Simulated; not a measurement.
# CsCaBr3 (Pm-3m): the host for defect calculations, part 2 of 3

Before any defect goes in: CsCaBr3 (Pm-3m) at rest, and how it screens a charge.

Plane-wave PAW DFPT, PBEsol; dielectric tensors, Born charges and zone-centre modes of the host (the session's first sound run).

So far, mean electronic dielectric tensor: step 2 (dielectric tensors of the host) 3.15.

## (4) Defect free supercell relaxed from displaced atoms

This step: plane-wave PAW DFT, PBEsol; relaxation of the defect-free supercell from random displacements, a test of the host's stability.

pristine.rattled/input.yaml

```yaml
crystal:
  lattice:
    - [11.2754948122, 0.0, 0.0]
    - [0.0, 11.2754948122, 0.0]
    - [0.0, 0.0, 11.2754948122]
  atoms:
    - { symbol: Cs, position: [0.0, 0.0, 0.0] }
    - { symbol: Ca, position: [0.25, 0.25, 0.25] }
    - { symbol: Br, position: [0.25, 0.0, 0.25] }
    - { symbol: Br, position: [0.0, 0.25, 0.25] }
    - { symbol: Br, position: [0.25, 0.25, 0.0] }
    - { symbol: Cs, position: [0.0, 0.0, 0.5] }
    - { symbol: Ca, position: [0.25, 0.25, 0.75] }
    - { symbol: Br, position: [0.25, 0.0, 0.75] }
    - { symbol: Br, position: [0.0, 0.25, 0.75] }
    - { symbol: Br, position: [0.25, 0.25, 0.5] }
    - { symbol: Cs, position: [0.0, 0.5, 0.0] }
    - { symbol: Ca, position: [0.25, 0.75, 0.25] }
    - { symbol: Br, position: [0.25, 0.5, 0.25] }
    - { symbol: Br, position: [0.0, 0.75, 0.25] }
    - { symbol: Br, position: [0.25, 0.75, 0.0] }
    - { symbol: Cs, position: [0.0, 0.5, 0.5] }
    - { symbol: Ca, position: [0.25, 0.75, 0.75] }
    - { symbol: Br, position: [0.25, 0.5, 0.75] }
    - { symbol: Br, position: [0.0, 0.75, 0.75] }
    - { symbol: Br, position: [0.25, 0.75, 0.5] }
    - { symbol: Cs, position: [0.5, 0.0, 0.0] }
    - { symbol: Ca, position: [0.75, 0.25, 0.25] }
    - { symbol: Br, position: [0.75, 0.0, 0.25] }
    - { symbol: Br, position: [0.5, 0.25, 0.25] }
    - { symbol: Br, position: [0.75, 0.25, 0.0] }
    - { symbol: Cs, position: [0.5, 0.0, 0.5] }
    - { symbol: Ca, position: [0.75, 0.25, 0.75] }
    - { symbol: Br, position: [0.75, 0.0, 0.75] }
    - { symbol: Br, position: [0.5, 0.25, 0.75] }
    - { symbol: Br, position: [0.75, 0.25, 0.5] }
    - { symbol: Cs, position: [0.5, 0.5, 0.0] }
    - { symbol: Ca, position: [0.75, 0.75, 0.25] }
    - { symbol: Br, position: [0.75, 0.5, 0.25] }
    - { symbol: Br, position: [0.5, 0.75, 0.25] }
    - { symbol: Br, position: [0.75, 0.75, 0.0] }
    - { symbol: Cs, position: [0.5, 0.5, 0.5] }
    - { symbol: Ca, position: [0.75, 0.75, 0.75] }
    - { symbol: Br, position: [0.75, 0.5, 0.75] }
    - { symbol: Br, position: [0.5, 0.75, 0.75] }
    - { symbol: Br, position: [0.75, 0.75, 0.5] }
basis:
  ecutwfc: 420
  xc_grid: 2
hamiltonian:
  xc: pbesol
kpoints:
  mp_grid: { grid: [1, 1, 1] }
scf:
  occupations: { method: fermi_dirac, width: 0.01 }
  max_iter: 100
  lower_state_search: "off"
output:
  forces: true
relax:
  f_tol: 0.015
  max_steps: 120
  random_displacement: { amplitude: 0.06, seed: 268 }
checkpoint:
  write: "../pristine.rattled.run"
  compress: false
  write_wavefunctions: false
  write_every: 100000
```

Command:

```bash
dft run input.yaml --threads 4 --pin off --max-ram 9420MiB --backend cpu --events-out ev --progress --plain --runs-dir out
```

Numbers of over 12 decimals in the logs are rounded to 6 here.

Log:

```text
[...]
Crystal: 40 atoms, lattice volume = 1433.530 Å³
Basis set: ecut = 420 eV, 28113 PW (Γ), exchange–correlation on 160×160×160 points (8 copies of the dense FFT grid, shifted against one another)
Bands: 200, of which v1, the nominal top of the filled ones, is band 160 counted from 1 (159 counted from 0)
Symmetry: 1 space group operations
k-points: 1
[...]
SCF iter   1: F=—  HF=-124790.047279 eV  |F-HF|=—  |Δ(HF+E_count)|=         —  Δρ=1.67e-3  dr2=4.61e-2  ethr=1.77e-3  ⟨swp⟩=13.0  Hψ=1256  notcnv=0  defer=7
[...]
SCF iter   6: F=-124790.032774 eV  HF=-124790.032774 eV  |F-HF|=3.37e-7  |Δ(HF+E_count)|=   4.21e-6  Δρ=3.03e-6  dr2=2.44e-7  ethr=6.81e-10  ⟨swp⟩=2.0  Hψ=674  notcnv=0
SCF 1 converged in 6 iterations: F = -124790.032774 eV  dr2 = 2.44e-7
[...]
relax step   1: F+E_penalty+E_count = -124790.03277425 eV  Δ(F+E_penalty+E_count) = +0.000e0 eV  max|allowed force component| = 3.877e-1 eV/Å  Δτ_max = 0.0000 Å  (6 SCF iters, dr2 threshold 5.63e-6 eV, accepted)
[... the SCF cycles and remarks between the steps are left out from here to the last step ...]
relax step   2: F+E_penalty+E_count = -124790.21408847 eV  Δ(F+E_penalty+E_count) = -1.813e-1 eV  max|allowed force component| = 1.070e-1 eV/Å  Δτ_max = 0.0761 Å  (5 SCF iters, dr2 threshold 9.40e-6 eV, accepted)
relax step   3: F+E_penalty+E_count = -124790.25756548 eV  Δ(F+E_penalty+E_count) = -4.348e-2 eV  max|allowed force component| = 4.076e-2 eV/Å  Δτ_max = 0.2000 Å  (6 SCF iters, dr2 threshold 7.15e-7 eV, accepted)
relax step   4: F+E_penalty+E_count = -124790.29902488 eV  Δ(F+E_penalty+E_count) = -4.146e-2 eV  max|allowed force component| = 1.048e-1 eV/Å  Δτ_max = 0.1970 Å  (7 SCF iters, accepted)
relax step   5: F+E_penalty+E_count = -124790.35792838 eV  Δ(F+E_penalty+E_count) = -5.890e-2 eV  max|allowed force component| = 1.957e-1 eV/Å  Δτ_max = 0.1931 Å  (6 SCF iters, dr2 threshold 1.59e-6 eV, accepted)
relax step   6: F+E_penalty+E_count = -124790.47992902 eV  Δ(F+E_penalty+E_count) = -1.220e-1 eV  max|allowed force component| = 3.538e-2 eV/Å  Δτ_max = 0.2000 Å  (5 SCF iters, dr2 threshold 3.83e-5 eV, accepted)
relax step   7: F+E_penalty+E_count = -124790.47993220 eV  Δ(F+E_penalty+E_count) = -3.188e-6 eV  max|allowed force component| = 3.515e-2 eV/Å  Δτ_max = 0.0000 Å  (4 SCF iters, accepted)
relax step   8: F+E_penalty+E_count = -124790.52217914 eV  Δ(F+E_penalty+E_count) = -4.225e-2 eV  max|allowed force component| = 1.879e-2 eV/Å  Δτ_max = 0.2000 Å  (7 SCF iters, accepted)
relax step   9: F+E_penalty+E_count = -124790.53372803 eV  Δ(F+E_penalty+E_count) = -1.155e-2 eV  max|allowed force component| = 8.469e-2 eV/Å  Δτ_max = 0.1950 Å  (7 SCF iters, accepted)
relax step  10: F+E_penalty+E_count = -124790.54016934 eV  Δ(F+E_penalty+E_count) = -6.441e-3 eV  max|allowed force component| = 6.397e-2 eV/Å  Δτ_max = 0.0967 Å  (5 SCF iters, dr2 threshold 2.05e-6 eV, accepted)
relax step  11: F+E_penalty+E_count = -124790.58723053 eV  Δ(F+E_penalty+E_count) = -4.706e-2 eV  max|allowed force component| = 1.702e-2 eV/Å  Δτ_max = 0.2000 Å  (6 SCF iters, dr2 threshold 2.33e-6 eV, accepted)
relax step  12: F+E_penalty+E_count = -124790.57051309 eV  Δ(F+E_penalty+E_count) = +1.672e-2 eV  max|allowed force component| = 7.714e-2 eV/Å  Δτ_max = 0.1951 Å  (7 SCF iters, rejected (line search))
relax step  13: F+E_penalty+E_count = -124790.59760667 eV  Δ(F+E_penalty+E_count) = -1.038e-2 eV  max|allowed force component| = 8.546e-3 eV/Å  Δτ_max = 0.0726 Å  (7 SCF iters, accepted)
relax step  14: F+E_penalty+E_count = -124790.59778911 eV  Δ(F+E_penalty+E_count) = -1.824e-4 eV  max|allowed force component| = 2.217e-2 eV/Å  Δτ_max = 0.0701 Å  (6 SCF iters, accepted)
SCF iter   1: F=—  HF=-124790.601724 eV  |F-HF|=—  |Δ(HF+E_count)|=         —  Δρ=3.25e-4  dr2=2.64e-3  ethr=7.12e-6  ⟨swp⟩=4.0  Hψ=430  notcnv=0  defer=33
[...]
SCF iter   5: F=-124790.599480 eV  HF=-124790.599480 eV  |F-HF|=8.07e-8  |Δ(HF+E_count)|=   5.59e-7  Δρ=2.17e-6  dr2=7.53e-8  ethr=3.13e-11  ⟨swp⟩=5.0  Hψ=772  notcnv=0
SCF 15 converged in 5 iterations: F = -124790.599480 eV  dr2 = 7.53e-8
relax step  15: F+E_penalty+E_count = -124790.59947996 eV  Δ(F+E_penalty+E_count) = -1.691e-3 eV  max|allowed force component| = 2.367e-3 eV/Å  Δτ_max = 0.0262 Å  (5 SCF iters, accepted)
SCF converged after 5 iterations
Free energy (F): -124790.599480 eV
[...]
Internal energy: -124790.599480 eV  (E = F + TS)
E sigma→0 (E₀):  -124790.599480 eV
Fermi energy:    4.571366 eV
[...]
--- Forces (eV/Å), atoms counted from 1 ---
  atom   1  Cs    -0.00146252     0.00014327    -0.00005809
  atom   2  Ca     0.00012908    -0.00001338    -0.00038498
  atom   3  Br     0.00022157     0.00012933     0.00099435
  atom   4  Br     0.00043634     0.00005027    -0.00074828
  atom   5  Br     0.00236640    -0.00057159    -0.00001495
  atom   6  Cs     0.00156734    -0.00014774     0.00003975
  atom   7  Ca     0.00006805    -0.00009843     0.00042833
  atom   8  Br    -0.00004645     0.00014331    -0.00098891
  atom   9  Br     0.00040977     0.00044024     0.00069394
  atom  10  Br    -0.00001670     0.00196002    -0.00011656
  atom  11  Cs    -0.00010046     0.00027176     0.00000444
  atom  12  Ca    -0.00014971     0.00000688    -0.00027324
  atom  13  Br     0.00072907     0.00021326    -0.00135420
  atom  14  Br    -0.00050349     0.00005733    -0.00017888
  atom  15  Br    -0.00002313     0.00115245    -0.00002034
  atom  16  Cs     0.00038065    -0.00058182     0.00001924
  atom  17  Ca    -0.00009264     0.00002159     0.00024553
  atom  18  Br     0.00081187     0.00036117     0.00135875
  atom  19  Br    -0.00036121    -0.00025887     0.00027225
  atom  20  Br     0.00018566     0.00003830     0.00004102
  atom  21  Cs    -0.00091293     0.00077607    -0.00008038
  atom  22  Ca     0.00006330    -0.00013777     0.00022425
  atom  23  Br    -0.00038598    -0.00029432    -0.00085666
  atom  24  Br     0.00048915    -0.00004270     0.00068047
  atom  25  Br    -0.00079650     0.00029040     0.00000853
  atom  26  Cs     0.00048392    -0.00065742     0.00011785
  atom  27  Ca    -0.00004655    -0.00031122    -0.00024587
  atom  28  Br    -0.00011356    -0.00041277     0.00088032
  atom  29  Br     0.00050889    -0.00015505    -0.00085742
  atom  30  Br     0.00094420    -0.00144272     0.00001603
  atom  31  Cs    -0.00041108     0.00015715    -0.00010945
  atom  32  Ca    -0.00018194    -0.00008256     0.00044072
  atom  33  Br    -0.00096031    -0.00003412     0.00124911
  atom  34  Br    -0.00031860     0.00002496     0.00009104
  atom  35  Br    -0.00040712    -0.00192913     0.00009225
  atom  36  Cs     0.00071615    -0.00021055    -0.00000043
  atom  37  Ca    -0.00006706    -0.00010494    -0.00048331
  atom  38  Br    -0.00104162    -0.00014001    -0.00112020
  atom  39  Br    -0.00032583     0.00029391    -0.00010093
  atom  40  Br    -0.00180765     0.00103651     0.00009990
  max |Σ_I F_I| component: 5.89e-5 eV/Å
--- Relaxed structure (15 steps of the walk, 14 accepted, 0 SCFs on fresh bases) ---
  F+E_penalty+E_count = -124790.59947996 eV   max|allowed force component| = 2.367e-3 eV/Å
  atoms:
    - { symbol: Cs, position: [0.024408, -0.014769, -8.896475675144197e-5] }
    - { symbol: Ca, position: [0.249294, 0.250315, 0.250014] }
    - { symbol: Br, position: [0.284271, 0.000307, 0.220421] }
    - { symbol: Br, position: [-0.000693, 0.215728, 0.221254] }
    - { symbol: Br, position: [0.274692, 0.280561, -0.000105] }
    - { symbol: Cs, position: [-0.025400, 0.016000, 0.499871] }
    - { symbol: Ca, position: [0.249297, 0.250308, 0.749774] }
    - { symbol: Br, position: [0.284346, 0.000302, 0.779349] }
    - { symbol: Br, position: [-0.000692, 0.215637, 0.778525] }
    - { symbol: Br, position: [0.223170, 0.219281, 0.499895] }
    - { symbol: Cs, position: [0.014841, 0.476571, -0.000113] }
    - { symbol: Ca, position: [0.249706, 0.750335, 0.249926] }
    - { symbol: Br, position: [0.214963, 0.500352, 0.279356] }
    - { symbol: Br, position: [-0.000278, 0.785157, 0.279006] }
    - { symbol: Br, position: [0.219695, 0.723608, -0.000111] }
    - { symbol: Cs, position: [-0.015977, 0.524402, 0.499875] }
    - { symbol: Ca, position: [0.249696, 0.750335, 0.749850] }
    - { symbol: Br, position: [0.214900, 0.500345, 0.720432] }
    - { symbol: Br, position: [-0.000288, 0.785231, 0.720767] }
    - { symbol: Br, position: [0.280180, 0.776456, 0.499887] }
    - { symbol: Cs, position: [0.515293, -0.023476, -9.851426278457412e-5] }
    - { symbol: Ca, position: [0.749327, 0.250601, 0.249850] }
    - { symbol: Br, position: [0.714824, 0.000620, 0.279301] }
    - { symbol: Br, position: [0.499243, 0.285111, 0.278589] }
    - { symbol: Br, position: [0.719375, 0.224320, -0.000111] }
    - { symbol: Cs, position: [0.483940, 0.024354, 0.499862] }
    - { symbol: Ca, position: [0.749334, 0.250607, 0.749926] }
    - { symbol: Br, position: [0.714739, 0.000628, 0.720466] }
    - { symbol: Br, position: [0.499244, 0.285166, 0.721230] }
    - { symbol: Br, position: [0.778752, 0.277486, 0.499887] }
    - { symbol: Cs, position: [0.522752, 0.484805, -8.987562403425166e-5] }
    - { symbol: Ca, position: [0.749737, 0.750599, 0.249765] }
    - { symbol: Br, position: [0.784085, 0.500562, 0.220445] }
    - { symbol: Br, position: [0.499789, 0.715833, 0.220737] }
    - { symbol: Br, position: [0.776286, 0.781591, -0.000121] }
    - { symbol: Cs, position: [0.476205, 0.515795, 0.499894] }
    - { symbol: Ca, position: [0.749723, 0.750610, 0.749994] }
    - { symbol: Br, position: [0.784139, 0.500570, 0.779292] }
    - { symbol: Br, position: [0.499781, 0.715752, 0.779030] }
    - { symbol: Br, position: [0.723870, 0.720311, 0.499877] }
```

The job ended after 66 s (4 threads of Arm Neoverse V1, shared host; peak memory 1.3 GiB; 4.2 min of CPU time).

The steps of the relaxation:

| step | energy less that of the first step (eV) | largest force component (eV/Å) |
| --- | --- | --- |
| 1 | 0.0000 | 0.3877 |
| 2 | -0.1813 | 0.1070 |
| 3 | -0.2248 | 0.0408 |
| 4 | -0.2663 | 0.1048 |
| 5 | -0.3252 | 0.1957 |
| 6 | -0.4472 | 0.0354 |
| 7 | -0.4472 | 0.0352 |
| 8 | -0.4894 | 0.0188 |
| 9 | -0.5010 | 0.0847 |
| 10 | -0.5074 | 0.0640 |
| 11 | -0.5545 | 0.0170 |
| 12 | -0.5377 | 0.0771 |
| 13 | -0.5648 | 0.0085 |
| 14 | -0.5650 | 0.0222 |
| 15 | -0.5667 | 0.0024 |

Relaxation step 12 was tried and not accepted.

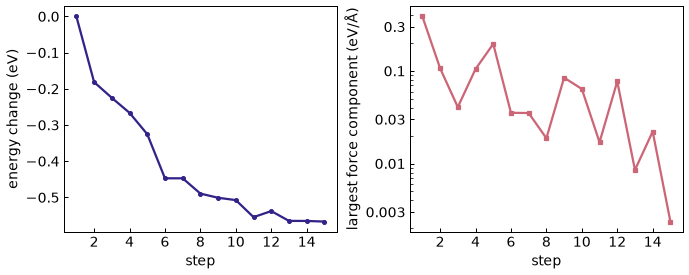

Energy and largest force along the relaxation.

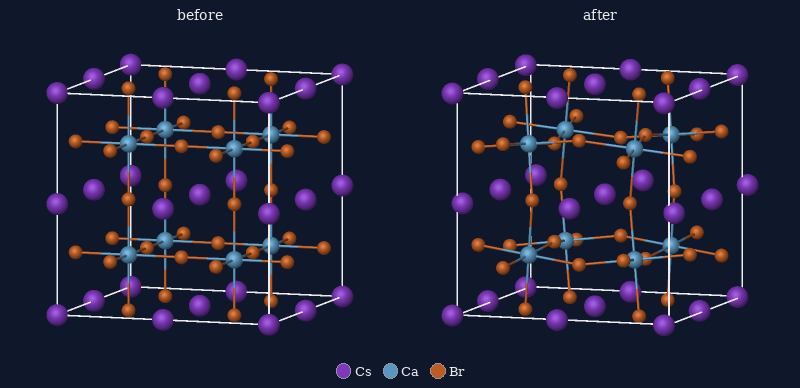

The structure before and after the relaxation, drawn at the same scale.

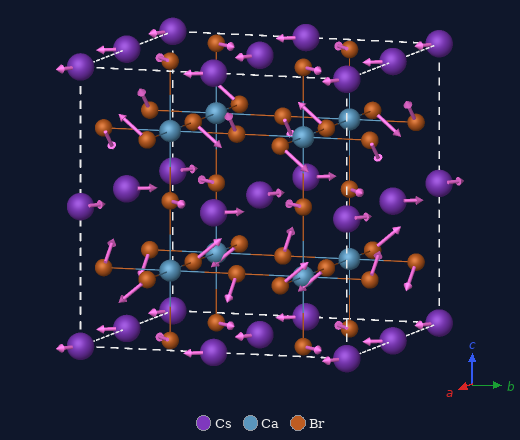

Displacements in the relaxation from the typed sites, exaggerated, the mean shift taken out; the longest in the cell stands for 0.51 Å. Some periodic images of atoms are drawn too.

The atoms that moved most (Å, from the sites as typed, ahead of the random displacement, the mean shift of all atoms taken out):

| atom | dx | dy | dz | length |
| --- | --- | --- | --- | --- |
| Br8 | 0.393 | -0.002 | 0.332 | 0.514 |
| Br3 | 0.392 | -0.002 | -0.332 | 0.514 |
| Br28 | -0.392 | 0.002 | -0.332 | 0.514 |
| Br23 | -0.391 | 0.002 | 0.332 | 0.513 |
| Br18 | -0.390 | -0.001 | -0.332 | 0.512 |
| Br38 | 0.390 | 0.001 | 0.332 | 0.512 |
| Br13 | -0.390 | -0.001 | 0.332 | 0.512 |
| Br33 | 0.390 | 0.001 | -0.332 | 0.512 |

Final coordinates:

```xyz
40
Lattice="11.2755 0.0000 0.0000 0.0000 11.2755 0.0000 0.0000 0.0000 11.2755" Properties=species:S:1:pos:R:3 pbc="T T T"
Cs    0.2752   -0.1665   -0.0010
Ca    2.8109    2.8224    2.8190
Br    3.2053    0.0035    2.4854
Br   -0.0078    2.4324    2.4947
Br    3.0973    3.1635   -0.0012
Cs   -0.2864    0.1804    5.6363
Ca    2.8109    2.8224    8.4541
Br    3.2061    0.0034    8.7875
Br   -0.0078    2.4314    8.7783
Br    2.5163    2.4725    5.6366
Cs    0.1673    5.3736   -0.0013
Ca    2.8156    8.4604    2.8180
Br    2.4238    5.6417    3.1499
Br   -0.0031    8.8530    3.1459
Br    2.4772    8.1590   -0.0013
Cs   -0.1801    5.9129    5.6363
Ca    2.8154    8.4604    8.4549
Br    2.4231    5.6416    8.1232
Br   -0.0032    8.8539    8.1270
Br    3.1592    8.7549    5.6365
Cs    5.8102   -0.2647   -0.0011
Ca    8.4490    2.8257    2.8172
Br    8.0600    0.0070    3.1493
Br    5.6292    3.2148    3.1412
Br    8.1113    2.5293   -0.0013
Cs    5.4567    0.2746    5.6362
Ca    8.4491    2.8257    8.4558
Br    8.0590    0.0071    8.1236
Br    5.6292    3.2154    8.1322
Br    8.7808    3.1288    5.6365
Cs    5.8943    5.4664   -0.0010
Ca    8.4537    8.4634    2.8162
Br    8.8409    5.6441    2.4856
Br    5.6354    8.0714    2.4889
Br    8.7530    8.8128   -0.0014
Cs    5.3694    5.8158    5.6366
Ca    8.4535    8.4635    8.4566
Br    8.8416    5.6442    8.7869
Br    5.6353    8.0705    8.7839
Br    8.1620    8.1219    5.6364
```

The relaxation ends 14 meV an atom lower than the displaced start, with a largest force component of 0.0024 eV/Å.

## (5) Host on a dense mesh

This step: plane-wave PAW DFT, PBEsol; single point of the defect-free host, a test of the k-point sampling.

System of this step: CsCaBr3 (Pm-3m). Symmetry: Pm-3m, No. 221, cubic system. The conventional cell has a = 5.638 Å, b = 5.638 Å, c = 5.638 Å, α = 90.00°, β = 90.00°, γ = 90.00°. Cs has 12 Br at 3.99 Å nearest. Nearest to Ca lie 6 Br at 2.82 Å. Nearest to Br lie 2 Ca at 2.82 Å and 4 Cs at 3.99 Å. Farther neighbours and most contacts between anions are not listed.

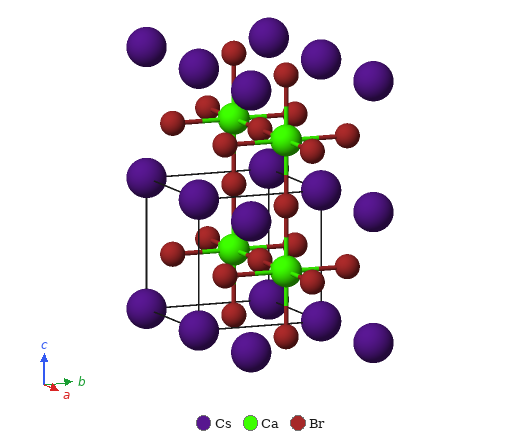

The cell of this step (caesium purple, calcium green, bromine red). 2×1×2 cells are drawn. Some periodic images of atoms are drawn too.

dense/input.yaml

```yaml
crystal:
  lattice:
    - [5.6377474061, 0.0, 0.0]
    - [0.0, 5.6377474061, 0.0]
    - [0.0, 0.0, 5.6377474061]
  atoms:
    - { symbol: Cs, position: [0.0, 0.0, 0.0] }
    - { symbol: Ca, position: [0.5, 0.5, 0.5] }
    - { symbol: Br, position: [0.5, 0.0, 0.5] }
    - { symbol: Br, position: [0.0, 0.5, 0.5] }
    - { symbol: Br, position: [0.5, 0.5, 0.0] }
basis:
  ecutwfc: 420
  xc_grid: 2
hamiltonian:
  xc: pbesol
kpoints:
  mp_grid: { grid: [5, 5, 5] }
scf:
  occupations: { method: fermi_dirac, width: 0.01 }
  max_iter: 100
  lower_state_search: "off"
checkpoint:
  write: "../dense.run"
  compress: false
  write_wavefunctions: false
  write_every: 100000
```

Log:

```text
[...]
Crystal: 5 atoms, lattice volume = 179.191 Å³
Basis set: ecut = 420 eV, 3431 PW (Γ), exchange–correlation on 80×80×80 points (8 copies of the dense FFT grid, shifted against one another)
Bands: 25, of which v1, the nominal top of the filled ones, is band 20 counted from 1 (19 counted from 0)
Symmetry: 48 space group operations
[...]
k-points: 10 of 125
[...]
SCF iter   1: F=—  HF=-15598.871772 eV  |F-HF|=—  |Δ(HF+E_count)|=         —  Δρ=1.82e-3  dr2=7.16e-3  ethr=1.77e-3  ⟨swp⟩=10.6  Hψ=1575  notcnv=0
[...]
SCF iter   3: F=—  HF=-15598.871894 eV  |F-HF|=—  |Δ(HF+E_count)|=   4.28e-5  Δρ=3.84e-4  dr2=3.00e-4  ethr=6.98e-6  ⟨swp⟩=3.0  Hψ=450  notcnv=0
automatic band count: iteration 3 solves 24 bands in place of 25: the levels show a gap, and the empty bands left out lie too high to hold charge; the band table lists the bands solved (type scf.n_extra_bands for more)
SCF iter   4: F=—  HF=-15598.871826 eV  |F-HF|=—  |Δ(HF+E_count)|=   6.77e-5  Δρ=1.22e-4  dr2=2.80e-5  ethr=7.51e-7  ⟨swp⟩=2.1  Hψ=443  notcnv=0
[...]
SCF iter   7: F=-15598.871902 eV  HF=-15598.871902 eV  |F-HF|=1.20e-9  |Δ(HF+E_count)|=   6.12e-8  Δρ=1.14e-6  dr2=6.62e-9  ethr=2.50e-10  ⟨swp⟩=2.3  Hψ=483  notcnv=0
SCF 1 converged in 7 iterations: F = -15598.871902 eV  dr2 = 6.62e-9
[...]
SCF converged after 7 iterations
Free energy (F): -15598.871902 eV
[...]
Internal energy: -15598.871902 eV  (E = F + TS)
E sigma→0 (E₀):  -15598.871902 eV
Fermi energy:    4.629210 eV
[...]
```

Run time: 0.86 s. Hardware: 4 threads; peak memory 0.46 GiB; 2.9 s of CPU time.

[end of part 2 of 3]

[Logs are printed without paths, hosts, clocks, repeated set-up lines and the standing remarks that a program may print on its own settings, such as how far it seeks lower states.]

[Hosts, paths, dates, database ids (printed as entryN), source tags and the programs' standing remarks are cut or masked in the printed files.]

[Runs of the host that timed out are not shown.]

[For some hosts the program warned that the k-mesh of the response run may be too coarse for force constants and the static dielectric constant; such warnings are not always shown.]
